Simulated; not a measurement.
Input of the run:

```
crystal:
  lattice:
    - [4.2438203512, 0.0, 0.0]
    - [0.0, 4.2438203512, 0.0]
    - [0.0, 0.0, 5.7511293708]
  atoms:
    - { symbol: Rb, position: [0.5, 0.5, 0.5] }
    - { symbol: Lu, position: [0.0, 0.0, 0.0] }
    - { symbol: S, position: [0.0, 0.0, 0.5] }
    - { symbol: S, position: [0.5, 0.5, 0.0] }
basis:
  ecutwfc: 420
kpoints:
  mp_grid: { grid: [8, 8, 6] }
  band_path:
    path:
      - [[0.0, 0.0, 0.0], [0.0, 0.5, 0.0], [0.5, 0.5, 0.0], [0.0, 0.0, 0.0], [0.0, 0.0, 0.5], [0.0, 0.5, 0.5], [0.5, 0.5, 0.5], [0.0, 0.0, 0.5]]
      - [[0.0, 0.5, 0.0], [0.0, 0.5, 0.5]]
      - [[0.5, 0.5, 0.0], [0.5, 0.5, 0.5]]
    npoints: 14
hamiltonian:
  xc: pbe
scf:
  occupations: { method: gaussian, width: 0.02 }
  n_extra_bands: 10
output:
  forces: true
  stress: true
  eigenvalues: true
  populations: true
  dos: { projected: true, de: 0.02, nscf_kmesh: { grid: [12, 12, 9] } }
  bader: true
  write_density: true
  write_potential: true
  elf: true
  volumetric_format: npy
```

Command:
```bash
dft run input.yaml --threads 1 --pin off --max-ram 2048MiB --backend cpu --events-out ev --progress --plain --runs-dir out
```

Predict the main features of the band structure. The path is Γ–X–M–Γ–Z–R–A–Z|X–R|M–A.

The bands leave a gap. The gap along this path is 0.37 eV and direct: both edges lie at Γ. Two bands meet at the valence-band top at Γ: it is doubly degenerate (spin aside). The top valence band spans 1.1 eV and the lowest conduction band 2.9 eV. The direct gaps are 3.08 eV at A, 4.29 eV at R and 1.25 eV at M.

The structure is an invented one, so it need not be a known or stable phase. Spin-orbit coupling is left out, which matters for Lu.

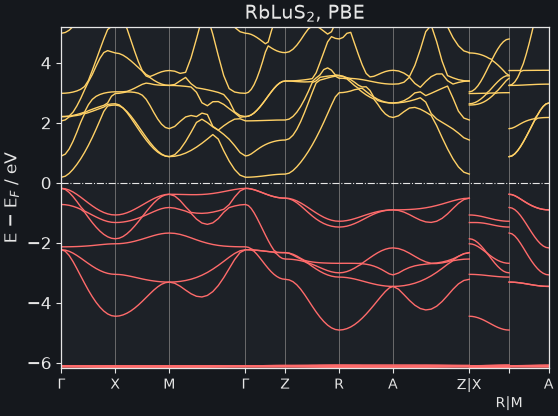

Band structure. Energies are counted from the Fermi level.

The PBE single point behind this (4 atoms in its input) needed 67 s of wall time on one thread of Arm Neoverse V1, with a peak memory of 0.55 GiB. The host was shared with other jobs. The program was a development build.
